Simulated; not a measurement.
# Refractive index and extinction of CdF₂

CdF₂ in the cubic space group Fm3̄m, a = 5.388 Å. The response was computed with r²SCAN, for independent particles, on a mesh of 12 × 12 × 12 k-points with the bands interpolated in between, with Gaussian lines of 0.17 eV full width. The curves follow from the dielectric function.

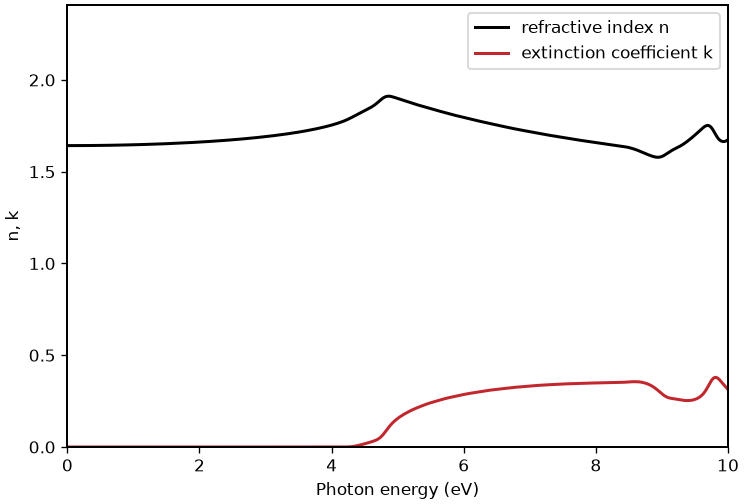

Far below the gap n is 1.64, and at 3 eV it has grown to 1.69. The smallest vertical gap is 4.30 eV.

Excitons, which would raise the index near the gap, are left out. Local fields are left out too. The smallest gap of all, 3.79 eV, is indirect; the weak absorption that sets in there needs phonons and is missing here. Since r²SCAN tends to underestimate gaps, a measured index is probably lower.

Measured cost: 7.9 s on 4 threads of AMD EPYC 9B45 (Zen 5), shared host (SCF, optical response and bands, r2SCAN, CdF2, 3 atoms, k-mesh 7×7×7, cutoff 500 eV, dense mesh 12×12×12).
